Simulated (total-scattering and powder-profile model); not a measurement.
# How small crystallites broaden the lines of K₃ClO

K₃ClO in the monoclinic space group Pm, a = 5.144 Å, b = 5.137 Å, c = 5.147 Å and β = 90.5° (computed by DFT). The lines were simulated for neutrons of 1.5402 Å with everything equal but the crystallites: large ones, ones of 30 nm and 12 nm, and ones with a microstrain of 0.4 %. The left panel shows the shape that the simulation gives one line, without its neighbours; the right one shows the widths of all lines.

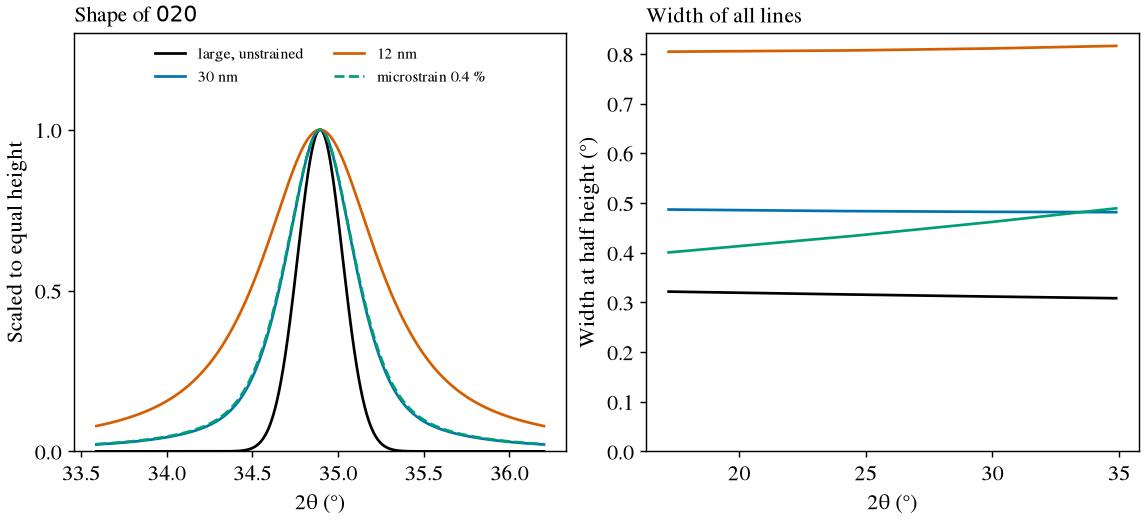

(020) at 34.9° is 0.308° wide for large, unstrained crystallites, which is the instrument's share, and 0.816° for crystallites of 12 nm. Scherrer's formula D = 0.9λ/(β cos θ), with the difference of 0.508° as β, gives 16.4 nm against the 12 nm put in; the two widths don't simply add, since the instrument's part is Gaussian and that of the size Lorentzian. Microstrain, a spread of the lattice constants, broadens lines by 4ε tan θ and so acts most at high angles (0.400° to 0.489° wide over this range at 0.4 %), while the size broadens them by 1/cos θ, nearly evenly at low angles. That difference tells the two apart. Whether K₃ClO takes this structure at room conditions isn't tested here.

Measured cost of a run of the study that this comes from (pymatgen, X-ray powder pattern, K3ClO): 1.2 s on 1 thread of Arm Neoverse V2, shared host.
